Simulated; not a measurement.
# Bi2: a spread of methods and bases

Aim: run Bi2 under a spread of inputs, and see what each costs and gives.

Program: an electronic-structure code, Gaussian basis. Level of theory: the settings change from run to run. These are calculated values, not measurements.

## 1. The relaxed structure

The geometry comes from an earlier relaxation with PBE0-D4 in a triple-zeta def2 set; it is a stationary point. Bi takes a core potential in def2 sets; no spin-orbit term is included.

SMILES `[Bi]#[Bi]`, 2 atoms, charge 0, spin multiplicity 1.

Atoms are counted from 1 here; the program's logs count them from 0.

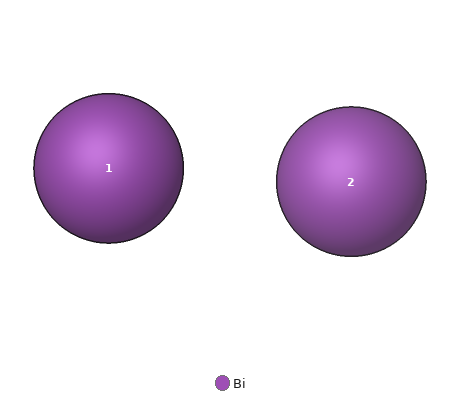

The geometry (bismuth purple); atoms are numbered from 1 in the order of the file.

## 2. B3LYP5/def2-TZVPD

Options: charge -1, multiplicity 2, a grid of angular degree 11, high accuracy.

in.yaml

```yaml
crystal:
  periodic: [false, false, false]
  atoms:
    - {symbol: Bi, position_ang: [1.112605, -0.372920, 0.569845]}
    - {symbol: Bi, position_ang: [-1.112605, 0.372920, -0.569845]}
basis:
  gaussian: {orbitals: def2-TZVPD, final_grid: {core_spheres: 5, valence_spheres: 4, degree: 11}}
total_charge: -1
magnetization: {spin_polarized: true, initial_magnetization: 1}
hamiltonian: {xc: {name: B3LYP5}}
accuracy: high
output: {forces: true}
```

Command:

```
> dft run in.yaml --threads 2 --pin off --events-out ev --progress --plain --max-ram 32768MiB --backend cpu
```

Output:

```text
Functional definition: B3LYP5
  name "B3LYP5"
  cite "Stephens, Devlin, Chabalowski & Frisch, J. Phys. Chem. 98, 11623 (1994) doi:10.1021/j100096a001"
  cite "Becke, Phys. Rev. A 38, 3098 (1988) doi:10.1103/PhysRevA.38.3098"
  cite "Lee, Yang & Parr, Phys. Rev. B 37, 785 (1988) doi:10.1103/PhysRevB.37.785"
  cite "Vosko, Wilk & Nusair, Can. J. Phys. 58, 1200 (1980) doi:10.1139/p80-159"
  parameter a0 = 0.2
  parameter ax = 0.72
  parameter ac = 0.81
  exchange = (1 - a0 - ax)*slater_x + ax*b88_x + a0*exact_x
  correlation = (1 - ac)*vwn5_c + ac*lyp_c
1849 factors; integrals over basis functions are off by at most 2.7e-9 eV
mean field evaluation 1: about -11682.3221 eV, gradient 8.9e0 eV
mean field evaluation 2: about -11682.1596 eV, gradient 1.2e1 eV
mean field evaluation 4: about -11682.6250 eV, gradient 2.2e-1 eV
mean field evaluation 8: about -11682.6517 eV, gradient 1.5e-2 eV
mean field evaluation 16: about -11682.6517 eV, gradient 5.8e-6 eV
mean field evaluation 32: about -11682.6517 eV, gradient 1.6e-7 eV
mean field -11682.65169782 eV, -429.3295311090 hartree, gradient 1.4e-8 eV, S^2 0.752928; 3 other end points of the search recorded, 0 dependent functions left out
the calculation of the forces begins
reference -11682.65173363 eV, -429.3295324252 hartree; 24, 23 occupied and 88, 89 virtual orbitals, 1849 factors
Total energy: -11682.65173363 eV, -429.3295324252 hartree
Atom 0 at     1.112605    -0.372920     0.569845 Å, force     1.542118    -0.516883     0.789829 eV/Å
Atom 1 at    -1.112605     0.372920    -0.569845 Å, force    -1.542118     0.516883    -0.789829 eV/Å
Dipole moment:     0.000000    -0.000000     0.000000 e Å
```

It took 8 s on 2 threads of AMD EPYC 7R13, shared host; peak memory 0.46 GiB.

Largest force 1.808 eV/Å, ⟨S²⟩ 0.753.

## 3. RPBE/def2-TZVP

This run has atoms shaken by 0.08 Å, a point charge of 1.00 e beside it, D3(BJ) with three-body dispersion.

in.yaml

```yaml
crystal:
  periodic: [false, false, false]
  atoms:
    - {symbol: Bi, position_ang: [1.284526, -0.265414, 0.642146]}
    - {symbol: Bi, position_ang: [-1.059537, 0.434638, -0.527926]}
basis:
  gaussian: {orbitals: def2-TZVP, point_charges: [{charge: 1.00, position_ang: [4.359, -0.473, -0.577]}]}
hamiltonian: {xc: {name: RPBE}, dispersion: d3bjatm}
output: {forces: true}
```

The command is unchanged.

Output:

```text
Functional definition: RPBE
  name "RPBE"
  cite "Hammer, Hansen & Nørskov, Phys. Rev. B 59, 7413 (1999) doi:10.1103/PhysRevB.59.7413"
  cite "Perdew, Burke & Ernzerhof, Phys. Rev. Lett. 77, 3865 (1996) doi:10.1103/PhysRevLett.77.3865"
  parameter kappa = 0.804
  parameter beta = 0.06672455060314922
  exchange = rpbe_x(kappa = kappa, mu = beta*pi^2/3)
  correlation = pbe_c(beta = beta)
720 factors; their error is unknown
mean field evaluation 1: about -11679.7154 eV, gradient 4.2e1 eV
mean field evaluation 2: about -11626.6702 eV, gradient 1.2e2 eV
mean field evaluation 4: about -11687.3620 eV, gradient 1.2e1 eV
mean field evaluation 8: about -11687.8817 eV, gradient 3.0e0 eV
mean field evaluation 16: about -11687.9058 eV, gradient 6.6e-5 eV
mean field -11687.90582247 eV, -429.5226166288 hartree, gradient 6.6e-5 eV, S^2 0.000000; 0 other end points of the search recorded, 0 dependent functions left out
the calculation of the forces begins
reference -11687.90585000 eV, -429.5226176404 hartree; 23, 23 occupied and 77, 77 virtual orbitals, 720 factors
Total energy: -11688.86755781 eV, -429.5579597504 hartree
Atom 0 at     1.284526    -0.265414     0.642146 Å, force    -0.244366     0.231872    -0.737736 eV/Å
Atom 1 at    -1.059537     0.434638    -0.527926 Å, force     0.976632    -0.285794     0.464727 eV/Å
Dipole moment:    -1.256824     0.249517    -0.139721 e Å
```

It took 1.2 s on 2 threads of AMD EPYC 7R13, shared host.

Largest force 1.119 eV/Å, dipole 6.19 D.

## 4. PBEsol/def2-TZVP

Options: charge -1, multiplicity 2, D3(BJ) dispersion.

in.yaml

```yaml
crystal:
  periodic: [false, false, false]
  atoms:
    - {symbol: Bi, position_ang: [1.112605, -0.372920, 0.569845]}
    - {symbol: Bi, position_ang: [-1.112605, 0.372920, -0.569845]}
basis:
  gaussian: {orbitals: def2-TZVP}
total_charge: -1
magnetization: {spin_polarized: true, initial_magnetization: 1}
hamiltonian: {xc: {name: PBEsol}, dispersion: d3bj}
output: {forces: true}
```

The command is unchanged.

Output:

```text
Functional definition: PBEsol
  name "PBEsol"
  cite "Perdew et al., Phys. Rev. Lett. 100, 136406 (2008) doi:10.1103/PhysRevLett.100.136406"
  cite "Perdew, Burke & Ernzerhof, Phys. Rev. Lett. 77, 3865 (1996) doi:10.1103/PhysRevLett.77.3865"
  parent pbesol
  exchange = pbesol_x
  correlation = pbesol_c
720 factors; their error is unknown
mean field evaluation 1: about -11672.8535 eV, gradient 1.0e1 eV
mean field evaluation 2: about -11672.5553 eV, gradient 1.3e1 eV
mean field evaluation 4: about -11673.1178 eV, gradient 2.4e0 eV
mean field evaluation 8: about -11673.1376 eV, gradient 1.8e0 eV
mean field evaluation 16: about -11673.1428 eV, gradient 1.2e-5 eV
mean field evaluation 32: about -11673.1428 eV, gradient 6.3e-6 eV
mean field -11673.14277126 eV, -428.9800845036 hartree, gradient 7.5e-6 eV, S^2 0.751484; 2 other end points of the search recorded, 0 dependent functions left out
the calculation of the forces begins
reference -11673.14279605 eV, -428.9800854146 hartree; 24, 23 occupied and 76, 77 virtual orbitals, 720 factors
Total energy: -11673.17273399 eV, -428.9811856135 hartree
Atom 0 at     1.112605    -0.372920     0.569845 Å, force     1.454232    -0.487426     0.744817 eV/Å
Atom 1 at    -1.112605     0.372920    -0.569845 Å, force    -1.454232     0.487426    -0.744817 eV/Å
Dipole moment:    -0.000000     0.000000    -0.000000 e Å
```

It took 3.1 s on 2 threads of AMD EPYC 7R13, shared host.

Largest force 1.705 eV/Å, ⟨S²⟩ 0.751.

## 5. B97M-V/def2-SVP

This run has relativity set to none.

in.yaml

```yaml
crystal:
  periodic: [false, false, false]
  atoms:
    - {symbol: Bi, position_ang: [1.112605, -0.372920, 0.569845]}
    - {symbol: Bi, position_ang: [-1.112605, 0.372920, -0.569845]}
basis:
  gaussian: {orbitals: def2-SVP}
hamiltonian: {xc: {name: B97M-V}, pseudopotentials: {relativity: none}}
output: {forces: true}
```

The command is unchanged.

Output:

```text
Functional definition: B97M-V
  name "B97M-V"
  cite "Mardirossian & Head-Gordon, J. Chem. Phys. 142, 074111 (2015) doi:10.1063/1.4907719"
  cite "Becke, J. Chem. Phys. 107, 8554 (1997) doi:10.1063/1.475007"
  cite "Vydrov & Van Voorhis, J. Chem. Phys. 133, 244103 (2010) doi:10.1063/1.3521275"
  # Of w^i u^j: cxij and so on, Table III.
  parameter cx00 = 1.000
  parameter cx01 = 1.308
  parameter cx02 = 1.901
  parameter cx10 = 0.416
  parameter cx11 = 3.070
  parameter css00 = 1.000
  parameter css02 = -1.855
  parameter css10 = -5.668
  parameter css32 = -20.497
  parameter css42 = -20.364
  parameter cos00 = 1.000
  parameter cos01 = 1.573
  parameter cos03 = -6.298
  parameter cos10 = 2.535
  parameter cos32 = -6.427
  parameter b = 6.0
  parameter c = 0.01
  gx(w, u) = cx00 + cx01*u + cx02*u^2 + (cx10 + cx11*u)*w
  gss(w, u) = css00 + css02*u^2 + css10*w + (css32*w^3 + css42*w^4)*u^2
  gos(w, u) = cos00 + cos01*u + cos03*u^3 + cos10*w + cos32*w^3*u^2
  exchange = spin_sum(e_x_unif_s*gx(b97_w, b97_u_x))
  correlation = spin_sum(e_c_pw_mod_same_spin*gss(b97_w, b97_u_same))
      + integral(e_c_pw_mod_opposite_spin*gos(b97_w_opposite, b97_u_opposite)) + vv10(b, c)
552 factors; their error is unknown
mean field evaluation 1: about -11681.2593 eV, gradient 7.2e0 eV
mean field evaluation 2: about -11681.2722 eV, gradient 7.6e0 eV
mean field evaluation 4: about -11681.4613 eV, gradient 6.2e-2 eV
mean field evaluation 8: about -11681.4255 eV, gradient 2.0e-3 eV
mean field -11681.42552792 eV, -429.2844701964 hartree, gradient 1.5e-5 eV, S^2 0.000000; 0 other end points of the search recorded, 0 dependent functions left out
the calculation of the forces begins
reference -11681.42556205 eV, -429.2844714508 hartree; 23, 23 occupied and 29, 29 virtual orbitals, 552 factors
Total energy: -11681.42556205 eV, -429.2844714508 hartree
Atom 0 at     1.112605    -0.372920     0.569845 Å, force     0.922581    -0.309228     0.472520 eV/Å
Atom 1 at    -1.112605     0.372920    -0.569845 Å, force    -0.922581     0.309228    -0.472520 eV/Å
Dipole moment:    -0.000000     0.000000    -0.000000 e Å
```

It took 2.1 s on 2 threads of AMD EPYC 7R13, shared host.

Largest force 1.082 eV/Å, dipole 0.00 D.

## 6. r2SCANh/def2-TZVP

Options: the search for lower states set to off.

in.yaml

```yaml
crystal:
  periodic: [false, false, false]
  atoms:
    - {symbol: Bi, position_ang: [1.112605, -0.372920, 0.569845]}
    - {symbol: Bi, position_ang: [-1.112605, 0.372920, -0.569845]}
basis:
  gaussian: {orbitals: def2-TZVP}
hamiltonian: {xc: {name: r2SCANh}}
scf: {lower_state_search: off}
```

Launched as before.

Output:

```text
Functional definition: r2SCANh
  name "r2SCANh"
  cite "Bursch, Neugebauer, Ehlert & Grimme, J. Chem. Phys. 156, 134105 (2022) doi:10.1063/5.0086040"
  cite "Furness, Kaplan, Ning, Perdew & Sun, J. Phys. Chem. Lett. 11, 8208 (2020) doi:10.1021/acs.jpclett.0c02405"
  cite "Furness, Kaplan, Ning, Perdew & Sun, J. Phys. Chem. Lett. 11, 9248 (2020) doi:10.1021/acs.jpclett.0c03077"
  parent r2scan
  parameter a = 0.1
  parameter k0 = 0.174
  parameter k1 = 0.065
  parameter a1 = 4.9479
  exchange = (1 - a)*r2scan_x(k0 = k0, k1 = k1, a1 = a1) + a*exact_x
  correlation = r2scan_c
these checks for a lower state are left out or cut short: stability, starts, cluster_reference, orbital_swaps, neighbouring_geometries, increment
726 factors; their error is unknown
mean field evaluation 1: about -11685.9913 eV, gradient 1.3e1 eV
mean field evaluation 2: about -11685.8122 eV, gradient 1.9e1 eV
mean field evaluation 4: about -11686.3314 eV, gradient 3.0e-1 eV
mean field evaluation 8: about -11686.3751 eV, gradient 2.0e-2 eV
mean field evaluation 16: about -11686.3751 eV, gradient 1.6e-7 eV
mean field -11686.37505156 eV, -429.4663618352 hartree, gradient 1.6e-7 eV, S^2 0.000000; 0 other end points of the search recorded, 0 dependent functions left out
reference -11686.37505914 eV, -429.4663621140 hartree; 23, 23 occupied and 77, 77 virtual orbitals, 726 factors
Total energy: -11686.37505914 eV, -429.4663621140 hartree
Checks for a lower state left out: stability, starts, cluster_reference, orbital_swaps, neighbouring_geometries, increment
```

It took 1.4 s on 2 threads of AMD EPYC 7R13, shared host.

## 7. wB97X-V/def2-SVPD

Options: multiplicity 3, relativity set to none, high accuracy.

in.yaml

```yaml
crystal:
  periodic: [false, false, false]
  atoms:
    - {symbol: Bi, position_ang: [1.112605, -0.372920, 0.569845]}
    - {symbol: Bi, position_ang: [-1.112605, 0.372920, -0.569845]}
basis:
  gaussian: {orbitals: def2-SVPD}
magnetization: {spin_polarized: true, initial_magnetization: 2}
hamiltonian: {xc: {name: wB97X-V}, pseudopotentials: {relativity: none}}
accuracy: high
output: {forces: true}
```

The command is unchanged.

Output:

```text
Functional definition: wB97X-V
  name "wB97X-V"
  cite "Mardirossian & Head-Gordon, Phys. Chem. Chem. Phys. 16, 9904 (2014) doi:10.1039/C3CP54374A"
  cite "Becke, J. Chem. Phys. 107, 8554 (1997) doi:10.1063/1.475007"
  cite "Vydrov & Van Voorhis, J. Chem. Phys. 133, 244103 (2010) doi:10.1063/1.3521275"
  parameter omega = 0.3/bohr
  parameter cx = 0.167
  parameter cx1 = 0.603
  parameter cx2 = 1.194
  parameter css0 = 0.556
  parameter css1 = -0.257
  parameter cos0 = 1.219
  parameter cos1 = -1.850
  parameter b = 6.0
  parameter c = 0.01
  exchange = spin_sum(e_x_unif_sr(omega)*poly(b97_u_x, 1 - cx, cx1, cx2)) + cx*exact_x_sr(omega) + exact_x_lr(omega)
  correlation = spin_sum(e_c_pw_same_spin*poly(b97_u_same, css0, css1))
      + integral(e_c_pw_opposite_spin*poly(b97_u_opposite, cos0, cos1)) + vv10(b, c)
1415 factors; integrals over basis functions are off by at most 2.1e-9 eV
417 factors; integrals over basis functions are off by at most 1.8e-9 eV
mean field evaluation 1: about -11678.0263 eV, gradient 3.5e0 eV
mean field evaluation 2: about -11678.1531 eV, gradient 1.1e0 eV
mean field evaluation 4: about -11678.1928 eV, gradient 3.8e-1 eV
mean field evaluation 8: about -11678.1952 eV, gradient 4.7e-3 eV
mean field evaluation 16: about -11678.3839 eV, gradient 7.7e-1 eV
mean field evaluation 32: about -11678.1952 eV, gradient 7.3e-4 eV
mean field -11678.64967371 eV, -429.1824594357 hartree, gradient 1.2e-8 eV, S^2 2.004016; 5 other end points of the search recorded, 0 dependent functions left out
the calculation of the forces begins
reference -11678.64967362 eV, -429.1824594326 hartree; 24, 22 occupied and 40, 42 virtual orbitals, 1415 factors
Total energy: -11678.64967362 eV, -429.1824594326 hartree
Atom 0 at     1.112605    -0.372920     0.569845 Å, force     2.277143    -0.763247     1.166289 eV/Å
Atom 1 at    -1.112605     0.372920    -0.569845 Å, force    -2.277143     0.763247    -1.166289 eV/Å
Dipole moment:    -0.000000    -0.000000    -0.000000 e Å
```

It took 48 s on 2 threads of AMD EPYC 7R13, shared host; peak memory 0.63 GiB.

Largest force 2.670 eV/Å, dipole 0.00 D, ⟨S²⟩ 2.004.

## 8. wB97X-V/def2-TZVPP

Set apart from the defaults: charge +1, multiplicity 2, the search for lower states set to off.

in.yaml

```yaml
crystal:
  periodic: [false, false, false]
  atoms:
    - {symbol: Bi, position_ang: [1.112605, -0.372920, 0.569845]}
    - {symbol: Bi, position_ang: [-1.112605, 0.372920, -0.569845]}
basis:
  gaussian: {orbitals: def2-TZVPP}
total_charge: 1
magnetization: {spin_polarized: true, initial_magnetization: 1}
hamiltonian: {xc: {name: wB97X-V}}
scf: {lower_state_search: off}
output: {forces: true}
```

Same command.

Output:

```text
Functional definition: wB97X-V
  name "wB97X-V"
  cite "Mardirossian & Head-Gordon, Phys. Chem. Chem. Phys. 16, 9904 (2014) doi:10.1039/C3CP54374A"
  cite "Becke, J. Chem. Phys. 107, 8554 (1997) doi:10.1063/1.475007"
  cite "Vydrov & Van Voorhis, J. Chem. Phys. 133, 244103 (2010) doi:10.1063/1.3521275"
  parameter omega = 0.3/bohr
  parameter cx = 0.167
  parameter cx1 = 0.603
  parameter cx2 = 1.194
  parameter css0 = 0.556
  parameter css1 = -0.257
  parameter cos0 = 1.219
  parameter cos1 = -1.850
  parameter b = 6.0
  parameter c = 0.01
  exchange = spin_sum(e_x_unif_sr(omega)*poly(b97_u_x, 1 - cx, cx1, cx2)) + cx*exact_x_sr(omega) + exact_x_lr(omega)
  correlation = spin_sum(e_c_pw_same_spin*poly(b97_u_same, css0, css1))
      + integral(e_c_pw_opposite_spin*poly(b97_u_opposite, cos0, cos1)) + vv10(b, c)
these checks for a lower state are left out or cut short: stability, starts, cluster_reference, orbital_swaps, neighbouring_geometries, increment
788 factors; their error is unknown
192 factors; integrals over basis functions are off by at most 5.8e-5 eV
mean field evaluation 1: about -11671.7617 eV, gradient 1.2e1 eV
mean field evaluation 2: about -11671.9746 eV, gradient 9.9e0 eV
mean field evaluation 4: about -11672.2117 eV, gradient 3.0e-1 eV
mean field evaluation 8: about -11672.3038 eV, gradient 1.9e-3 eV
mean field evaluation 16: about -11672.3038 eV, gradient 2.2e-6 eV
mean field -11672.30380734 eV, -428.9492531480 hartree, gradient 1.5e-6 eV, S^2 0.751271; 0 other end points of the search recorded, 0 dependent functions left out
the calculation of the forces begins
reference -11672.30380638 eV, -428.9492531129 hartree; 23, 22 occupied and 77, 78 virtual orbitals, 788 factors
Total energy: -11672.30380638 eV, -428.9492531129 hartree
Atom 0 at     1.112605    -0.372920     0.569845 Å, force     0.804618    -0.269690     0.412103 eV/Å
Atom 1 at    -1.112605     0.372920    -0.569845 Å, force    -0.804618     0.269690    -0.412103 eV/Å
Dipole moment:    -0.000000     0.000000    -0.000000 e Å
Checks for a lower state left out: stability, starts, cluster_reference, orbital_swaps, neighbouring_geometries, increment
```

Wall time 3.8 s (2 threads of AMD EPYC 7R13, shared host).

Largest force 0.943 eV/Å, ⟨S²⟩ 0.751.

(Continued in part 2 of 2.)
